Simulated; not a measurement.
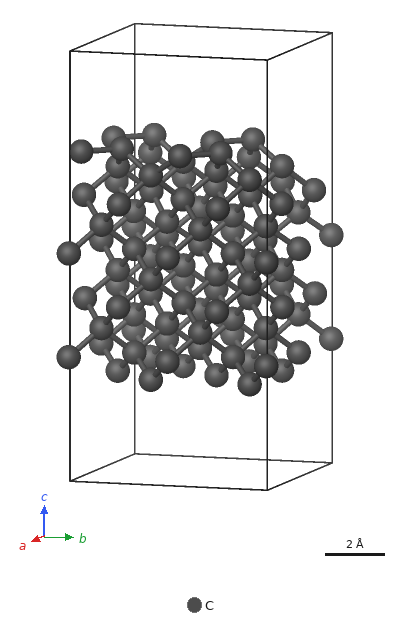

Figure 1. The structure (ball-and-stick view of the 2 × 2 repeat of the cell, with the vacuum cut short, seen slightly off an axis). An atom can appear more than once, as a periodic image. Near neighbours in the periodic cell (some may lie outside the picture): C has 2 C at 1.48 Å; C has 4 C at 1.48 to 1.58 Å; C has 3 C at 1.55 to 1.56 Å.

Single-point calculation, with input and output: C

System: C (slab, 20 atoms in the cell).
Method: DFT PBEsol, scalar-relativistic, plane waves, PAW, no spin polarisation.

The structure derives from an entry of the Crystallography Open Database. It belongs to a series of runs on one base structure; here: the substrate alone at its places in the stack. Figures and captions count atoms from 1; the log counts them from 0 in places.

The input
```yaml
crystal:
  lattice:
    - [3.5538092279, 0.0, 0.0]
    - [0.0, 3.5538092279, 0.0]
    - [0.0, 0.0, 31.5204005589]
  atoms:
    - { symbol: C, position: [0.2596804008, 0.2403218614, 0.2499101028] }
    - { symbol: C, position: [0.7596781386, 0.7403195992, 0.2499101028] }
    - { symbol: C, position: [0.5097609081, 0.4902390919, 0.2747282337] }
    - { symbol: C, position: [0.0096139103, -0.0096139103, 0.2747278794] }
    - { symbol: C, position: [0.7596880221, 0.2403119779, 0.3040495414] }
    - { symbol: C, position: [0.2596835114, 0.7403164886, 0.3039779914] }
    - { symbol: C, position: [0.0102150392, 0.4908353595, 0.331826296] }
    - { symbol: C, position: [0.5091646405, -0.0102150392, 0.331826296] }
    - { symbol: C, position: [0.2597009136, 0.240310224, 0.3601178318] }
    - { symbol: C, position: [0.759689776, 0.7402990864, 0.3601178318] }
    - { symbol: C, position: [0.5110968071, 0.4889031929, 0.3882585183] }
    - { symbol: C, position: [0.0083627662, -0.0083627662, 0.3882583375] }
    - { symbol: C, position: [0.7597663539, 0.2402336461, 0.4172731494] }
    - { symbol: C, position: [0.2597804793, 0.7402195207, 0.4156433309] }
    - { symbol: C, position: [0.0234748912, 0.5038902629, 0.4447234593] }
    - { symbol: C, position: [0.4961097371, -0.0234748912, 0.4447234593] }
    - { symbol: C, position: [0.2597291267, 0.2402538206, 0.4738054072] }
    - { symbol: C, position: [0.7597461794, 0.7402708733, 0.4738054072] }
    - { symbol: C, position: [0.6053754206, 0.3946245794, 0.4989254227] }
    - { symbol: C, position: [-0.0858998899, 0.0858998899, 0.498906576] }
basis:
  ecutwfc: 420
kpoints:
  mp_grid: { grid: [10, 10, 1] }
hamiltonian:
  xc: pbesol
scf:
  occupations: { method: gaussian, width: 0.1 }
output:
  forces: true
  stress: true
  eigenvalues: true
efield:
  axis: 3
  dipole_correction: true
  ramp_width: 0.04
```

Run on 4 threads of Arm Neoverse V1, 24 GiB of memory available, shared host.

Launched with:
```bash
dft run input.yaml --threads 4 --pin off --max-ram 10240MiB --backend cpu --events-out ev --progress --plain --runs-dir out
```

The program's output
```
Engine: dft, aarch64-unknown-linux-gnu
Pseudopotentials: kind: paw
Pseudopotential: C, paw, valence charge 4, recommended cutoff 420 eV (normal), C.paw
Functional definition: PBEsol
  exchange = pbesol_x
  correlation = pbesol_c
Crystal: 20 atoms, lattice volume = 398.089 Å³
Basis set: ecut = 420 eV, 7717 PW (Γ), exchange–correlation on 48×48×432 points (8 copies of the dense FFT grid, shifted against one another)
Bands: 60, of which v1, the nominal top of the filled ones, is band 40 counted from 1 (39 counted from 0)
Symmetry: 2 space group operations
Space group: Cm (ITA 8), of the structure as read, at distance tolerance 7.4e-5 Å
k-points: 31 of 100 (time reversal used)
Non-local potential: C, projectors of the file, l = 0: 2, l = 1: 2, l = 2: 1
PAW form: soft (Blöchl's): semilocal exchange-correlation on the pseudo side does not see the compensation charge
PAW frozen core: C, regenerated for the run's functional, and the local potential with it (the file was generated under x = pbe(κ = 0.804, μ = 0.2195149727645171), c = pbe(β = 0.06672455060314922))
PAW one-centre angular grid: C, 110 points (default); XC on 64 Gauss nodes
Initial density: superposition of atomic densities (neutral atoms: chi_scale 0, normalization atom), corrected by the library's trained network
Initial wavefunctions: pseudopotential atomic-orbital guess
Functional: x = pbesol(κ = 0.804, μ = 0.12345679012345678), c = pbesol(β = 0.046)
SCF iter   1: F=—  HF=-4921.515812 eV  |F-HF|=—  |Δ(HF+E_count)|=         —  Δρ=8.48e-3  dr2=1.38e0  ethr=1.77e-3  p=0.086 e·Å  D=3.92e-2 V/Å  ΔV_dip=-1.24 eV  dr2_dipole=1.54e-1  V_vac-E_F(+/−)=5.60/6.84 eV  ⟨swp⟩=15.1  Hψ=14928  notcnv=0  defer=275
efield: sawtooth ramp at fractional position 0.8544 (placed from the atoms, in the widest stretch of the axis that holds none; the zero of the levels goes with the place), width 0.0400; the density the first Hamiltonian is built on has a dipole p = 0.086 e·Å; the dipole correction subtracts the counter field D = 3.92e-2 V/Å, which shifts the + side's vacuum level by -1.24 eV against the − side's; the planar-averaged density in the ramp window peaks in size at 1.6e-6 e/Å³
preconditioner: auto → LDOS  [metal: Δε(μ)=0.051 eV  Ē_g=15.155 eV  σ=0.100 eV  W_gap=0.28  n_scr=64 (ndim 8)  ℏωp=16.6 eV  f_vac=0.648  D(μ)=3.07/eV (n_scr^D=10)  β→1.0]
SCF iter   2: F=—  HF=-4921.399904 eV  |F-HF|=—  |Δ(HF+E_count)|=   1.16e-1  Δρ=4.33e-3  dr2=1.80e-1  ethr=1.72e-3  p=0.071 e·Å  D=3.21e-2 V/Å  ΔV_dip=-1.01 eV  dr2_dipole=3.12e-2  V_vac-E_F(+/−)=5.94/6.95 eV  ⟨swp⟩=2.9  Hψ=2808  notcnv=0  defer=455
SCF iter   3: F=—  HF=-4921.412889 eV  |F-HF|=—  |Δ(HF+E_count)|=   1.30e-2  Δρ=4.02e-3  dr2=2.10e-1  ethr=2.25e-4  p=0.108 e·Å  D=4.90e-2 V/Å  ΔV_dip=-1.54 eV  dr2_dipole=1.88e-3  V_vac-E_F(+/−)=5.54/7.09 eV  ⟨swp⟩=3.6  Hψ=3508  notcnv=0  defer=455
SCF iter   4: F=—  HF=-4921.368188 eV  |F-HF|=—  |Δ(HF+E_count)|=   4.47e-2  Δρ=8.79e-4  dr2=1.46e-2  ethr=2.25e-4  p=0.096 e·Å  D=4.35e-2 V/Å  ΔV_dip=-1.37 eV  dr2_dipole=4.59e-3  V_vac-E_F(+/−)=5.77/7.14 eV  ⟨swp⟩=2.2  Hψ=2967  notcnv=0  defer=456
SCF iter   5: F=—  HF=-4921.367470 eV  |F-HF|=—  |Δ(HF+E_count)|=   7.18e-4  Δρ=8.55e-4  dr2=6.72e-3  ethr=1.82e-5  p=0.117 e·Å  D=5.31e-2 V/Å  ΔV_dip=-1.68 eV  dr2_dipole=3.08e-8  V_vac-E_F(+/−)=5.54/7.21 eV  ⟨swp⟩=2.3  Hψ=2585  notcnv=0  defer=456
SCF iter   6: F=—  HF=-4921.366756 eV  |F-HF|=—  |Δ(HF+E_count)|=   7.13e-4  Δρ=6.58e-4  dr2=2.45e-3  ethr=8.40e-6  p=0.114 e·Å  D=5.19e-2 V/Å  ΔV_dip=-1.64 eV  dr2_dipole=1.13e-4  V_vac-E_F(+/−)=5.60/7.23 eV  ⟨swp⟩=2.4  Hψ=2410  notcnv=0  defer=456
SCF iter   7: F=—  HF=-4921.366492 eV  |F-HF|=—  |Δ(HF+E_count)|=   2.64e-4  Δρ=1.77e-4  dr2=2.06e-4  ethr=3.06e-6  p=0.116 e·Å  D=5.26e-2 V/Å  ΔV_dip=-1.66 eV  dr2_dipole=4.90e-5  V_vac-E_F(+/−)=5.59/7.25 eV  ⟨swp⟩=2.1  Hψ=2275  notcnv=0  defer=456
SCF iter   8: F=—  HF=-4921.366482 eV  |F-HF|=—  |Δ(HF+E_count)|=   9.90e-6  Δρ=7.47e-5  dr2=2.78e-5  ethr=2.57e-7  p=0.118 e·Å  D=5.38e-2 V/Å  ΔV_dip=-1.69 eV  dr2_dipole=1.40e-9  V_vac-E_F(+/−)=5.57/7.26 eV  ⟨swp⟩=2.7  Hψ=2535  notcnv=0  defer=456
SCF iter   9: F=—  HF=-4921.366756 eV  |F-HF|=—  |Δ(HF+E_count)|=   2.73e-4  Δρ=3.44e-5  dr2=9.26e-6  ethr=3.47e-8  p=0.119 e·Å  D=5.39e-2 V/Å  ΔV_dip=-1.70 eV  dr2_dipole=3.92e-7  V_vac-E_F(+/−)=5.57/7.27 eV  ⟨swp⟩=2.4  Hψ=2854  notcnv=0  defer=456
SCF iter  10: F=—  HF=-4921.366757 eV  |F-HF|=—  |Δ(HF+E_count)|=   1.47e-6  Δρ=1.80e-5  dr2=1.96e-6  ethr=1.16e-8  p=0.119 e·Å  D=5.42e-2 V/Å  ΔV_dip=-1.71 eV  dr2_dipole=9.82e-9  V_vac-E_F(+/−)=5.57/7.28 eV  ⟨swp⟩=2.2  Hψ=2322  notcnv=0  defer=456
SCF iter  11: F=—  HF=-4921.366759 eV  |F-HF|=—  |Δ(HF+E_count)|=   1.48e-6  Δρ=8.03e-6  dr2=2.80e-7  ethr=2.46e-9  p=0.119 e·Å  D=5.43e-2 V/Å  ΔV_dip=-1.71 eV  dr2_dipole=1.07e-10  V_vac-E_F(+/−)=5.57/7.28 eV  ⟨swp⟩=3.2  Hψ=2605  notcnv=0  defer=456
iter 12 met the thresholds in force, and the SCF goes on: an eigenvalue changes by 12.00 meV, over its tolerance of 10.00 meV (output.eigenvalues, Limitations)
SCF iter  12: F=-4921.366760 eV  HF=-4921.366759 eV  |F-HF|=2.85e-7  |Δ(HF+E_count)|=   6.01e-7  Δρ=3.17e-6  dr2=3.88e-8  ethr=1.25e-10  p=0.119 e·Å  D=5.43e-2 V/Å  ΔV_dip=-1.71 eV  dr2_dipole=1.25e-9  V_vac-E_F(+/−)=5.57/7.28 eV  ⟨swp⟩=25.6  Hψ=15538  notcnv=0
SCF iter  13: F=-4921.366760 eV  HF=-4921.366760 eV  |F-HF|=8.51e-8  |Δ(HF+E_count)|=   2.16e-7  Δρ=1.13e-6  dr2=3.63e-9  ethr=4.85e-11  p=0.119 e·Å  D=5.43e-2 V/Å  ΔV_dip=-1.71 eV  dr2_dipole=9.08e-12  V_vac-E_F(+/−)=5.57/7.28 eV  ⟨swp⟩=9.7  Hψ=8758  notcnv=0
SCF 1 converged in 13 iterations: F = -4921.366760 eV  dr2 = 3.63e-9
  greatest PAW one-centre occupation: 0.661 electrons in one spin orbital (limit 2), on the C atom at site 1 (counted from 0), in its partial waves of l = 0
```

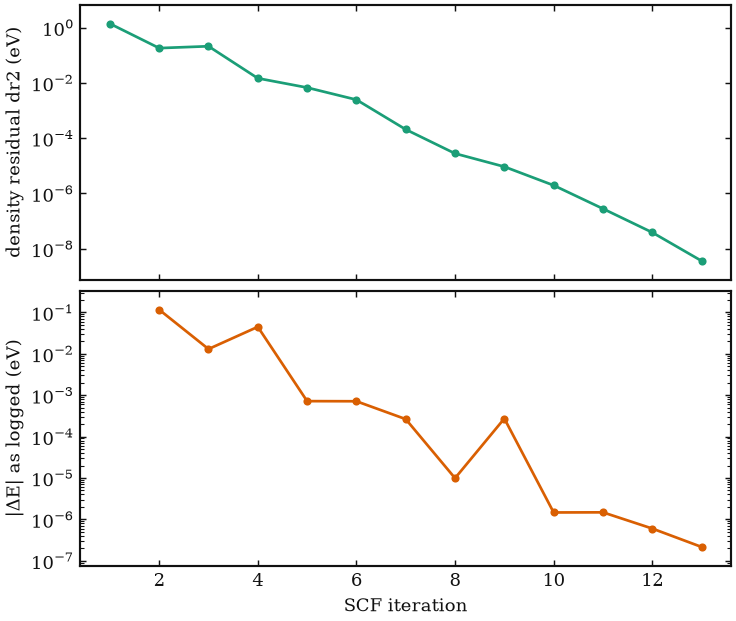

Figure 2. Convergence of the self-consistent field: density residual dr2 and size of the energy change against the SCF iteration. The residual falls almost steadily, with no more than small rises.

```
SCF converged after 13 iterations
an eigenvalue changed by more than its tolerance at an iteration that met the thresholds in force, so the SCF went on 1 time: the last check found none over its tolerance
Free energy (F): -4921.366760 eV
Harris-Foulkes:  -4921.366760 eV  (|F-HF|=8.51e-8)
Internal energy: -4921.355458 eV  (E = F + TS)
E sigma→0 (E₀):  -4921.361109 eV
Entropy (-TS):   -0.011302 eV (-0.565 meV/atom)
Fermi energy:    -0.738210 eV
Dipole field:    D = 0.054303 V/Å  (p = 0.119465 e·Å, saw-weighted, corrected)
Work function:   Φ+ = 5.5696 eV   Φ− = 7.2812 eV
Levels:          The Fermi level and band energies are counted from a zero that moves with the ramp; work functions are not
--- Per-component energies (eV) ---
  E_band       = -764.349413
  E_kinetic    = 1808.701889
  E_local      = -125445.859200  (includes V_loc(G=0)·N_el)
  E_nonlocal   = 535.070917
  E_hartree    = 61829.125382
  E_xc         = -955.273040
  E_vxc        = -1188.430523  (∫ρ·V_xc dr)
  E_paw        = -1903.925924  (= ΣΔE_a)
  E_vpaw       = -132.103406  (= ΣTr[D̂ρ^β])
  E_aug_tail   = 0.000165  (compensation charges beyond the density's cutoff)
  E_efield     = 0.003244  (sawtooth field / dipole correction)
  E_vefield    = 0.025932  (∫n·V_field dr)
  E_ewald      = 59210.379100
  E_core_change = 0.422010  (= ΣΔE_core)
  E_smearing   = -0.011302  (= −TS)
  E_closure    = -0.000000  (closes the sum)
  Σ components = -4921.366760   (vs F -4921.366760, Δ=0.00e0)
--- Forces (eV/Å), atoms counted from 1 ---
  atom   1  C      0.00003842    -0.00023125    -0.04964893
  atom   2  C      0.00023125    -0.00003842    -0.04964893
  atom   3  C     -0.00209469     0.00209469     0.04804501
  atom   4  C      0.00184429    -0.00184429     0.04801971
  atom   5  C      0.00028234    -0.00028234    -0.01904299
  atom   6  C      0.00060090    -0.00060090    -0.01819406
  atom   7  C     -0.00149805    -0.00193233     0.01061104
  atom   8  C      0.00193233     0.00149805     0.01061104
  atom   9  C      0.00076013    -0.00273387    -0.00178942
  atom  10  C      0.00273387    -0.00076013    -0.00178942
  atom  11  C     -0.01140016     0.01140016    -0.01890925
  atom  12  C      0.01525010    -0.01525010    -0.01766766
  atom  13  C     -0.00184156     0.00184156     0.00488035
  atom  14  C     -0.00393468     0.00393468    -0.14647416
  atom  15  C      0.05122853     0.06340717     0.28228946
  atom  16  C     -0.06340717    -0.05122853     0.28228946
  atom  17  C      0.00652518    -0.00377731     2.01339067
  atom  18  C      0.00377731    -0.00652518     2.01339067
  atom  19  C      2.58953376    -2.58953376    -2.20094022
  atom  20  C     -2.59056060     2.59056060    -2.18934387
  max |Σ_I F_I| component: 7.85e-5 eV/Å
--- Stress (GPa, compression-positive) ---
       -3.523090       4.478362      -0.003024
        4.478362      -3.523090       0.003024
       -0.003024       0.003024      -1.377425
  P = ⅓ Tr σ = -2.8079 GPa (-28.079 kbar)
--- Band table (eV; the first three rows and the last of 31) ---
  k-point 0: bands = ["-22.4062", "-21.3452", "-19.7530", "-17.6028", "-14.9652", "-13.7530", "-13.7201", "-13.6915", "-13.6705", "-13.3372", "-13.1992", "-13.1297", "-12.7173", "-11.9644", "-11.9360", "-11.0454", "-9.4057", "-9.1957", "-9.0227", "-8.7872", "-8.6493", "-8.3763", "-8.0286", "-7.4884", "-7.1516", "-7.0650", "-6.7622", "-6.7521", "-6.1561", "-5.8824", "-5.0494", "-4.9227", "-4.2612", "-3.4659", "-3.1420", "-2.5880", "-2.3797", "-1.9001", "-1.7444", "-0.8978", "-0.6256", "-0.4623", "2.7249", "3.1838", "3.2318", "3.8002", "3.8293", "4.0350", "4.3931", "4.7639", "4.9281", "4.9526", "4.9911", "5.2654", "5.3859", "5.7264", "6.0048", "6.3156", "6.4057", "6.7493"]
  k-point 1: bands = ["-22.3135", "-21.2541", "-19.6657", "-17.5258", "-15.2652", "-14.8903", "-14.3770", "-13.8058", "-13.7023", "-13.4419", "-12.8647", "-12.3411", "-12.1835", "-11.9383", "-11.5517", "-10.8375", "-9.7046", "-9.4522", "-9.1268", "-8.5847", "-8.2260", "-8.1244", "-7.9640", "-7.4449", "-7.3386", "-7.2376", "-6.9334", "-6.6664", "-6.2898", "-5.9806", "-5.3404", "-4.8634", "-4.4590", "-3.7682", "-2.9436", "-2.6599", "-2.5112", "-2.1816", "-1.7050", "-0.8387", "-0.6734", "-0.3873", "2.6506", "3.5675", "3.6213", "3.7900", "4.1462", "4.4061", "4.5756", "4.6591", "5.0546", "5.2297", "5.3716", "5.4283", "5.5835", "5.7481", "6.1921", "6.4327", "6.5141", "6.8147"]
  k-point 2: bands = ["-22.0358", "-20.9817", "-19.4062", "-17.3190", "-16.6387", "-15.7496", "-14.7492", "-14.4321", "-13.7839", "-13.3949", "-12.7810", "-12.0785", "-11.8416", "-11.1307", "-10.5543", "-10.4351", "-9.9581", "-9.5675", "-9.2217", "-8.6571", "-8.1151", "-7.9315", "-7.7211", "-7.4927", "-7.4073", "-7.2447", "-7.0477", "-6.8078", "-6.3728", "-6.1105", "-5.9768", "-4.9910", "-4.7021", "-4.4039", "-3.2732", "-2.8329", "-2.6239", "-2.3073", "-1.8003", "-0.7622", "-0.6432", "-0.2259", "2.4091", "3.6621", "4.5076", "4.6705", "4.7178", "4.8505", "5.1093", "5.2783", "5.5674", "5.7169", "5.8427", "6.0289", "6.0903", "6.3782", "6.5902", "6.6771", "6.8195", "7.2754"]
  k-point 30: bands = ["-18.0308", "-17.9464", "-17.9277", "-17.9052", "-17.3657", "-17.1488", "-17.1315", "-16.7142", "-15.9611", "-15.5355", "-14.6504", "-13.7909", "-12.9974", "-12.9966", "-12.7488", "-11.6493", "-10.6103", "-10.5014", "-10.1923", "-8.6495", "-8.1187", "-7.5738", "-7.0966", "-6.3880", "-5.4192", "-5.3012", "-4.9359", "-4.5264", "-4.4504", "-4.2510", "-4.1298", "-4.0901", "-4.0783", "-4.0407", "-3.8904", "-3.5575", "-2.1646", "-1.9480", "-1.2921", "-1.1111", "-0.1758", "0.4540", "3.2921", "6.4328", "6.9118", "6.9680", "6.9814", "7.0567", "7.1290", "7.2207", "7.5245", "7.5611", "7.7224", "7.8755", "7.8784", "7.9677", "7.9767", "8.1176", "8.2145", "8.4272"]
```

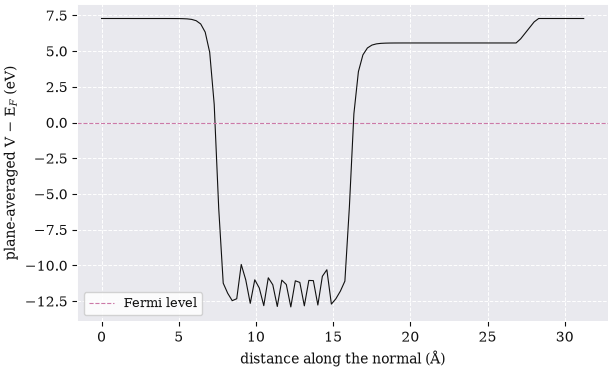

Figure 3. Plane average of the electrostatic potential energy of an electron across the cell, from the Fermi level. The vacuum level lies 5.57 eV above the Fermi level on the upper side and 7.28 eV on the lower.

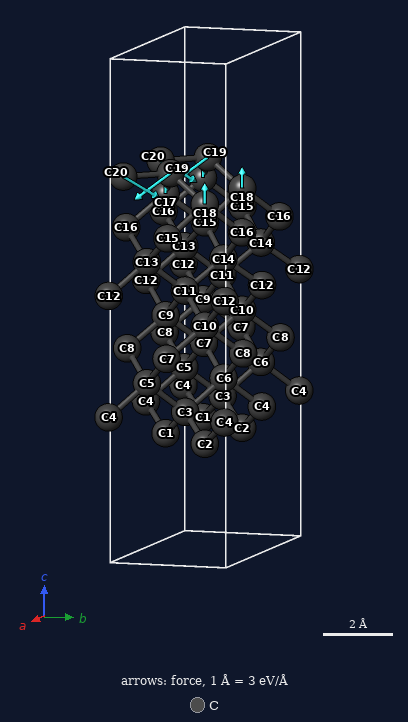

Figure 4. Forces on the atoms as teal arrows (ball-and-stick view of the 2 × 1 repeat of the cell, with the vacuum cut short, seen slightly off an axis; atoms are numbered from 1 in the order of the input); the smallest are left out. The largest act on C19, C20 (4.27 eV/Å); C17, C18 (2.01 eV/Å). The geometry is not a stationary point of this energy.

Results in brief

| quantity | value |
| --- | --- |
| outcome | converged |
| electrons treated | 80 |
| free energy | −4921.3668 eV |
| work function, top face | 5.57 eV |
| work function, bottom face | 7.28 eV |
| Fermi energy | −0.738 eV |
| gap on the k-point mesh | none (metallic) |
| work function (upper face) | 5.57 eV |
| largest force (length of the vector) | 4.273 eV/Å |
| wall time | 34 s (CPU time 2.2 min) |
| peak memory | 1.1 GiB |
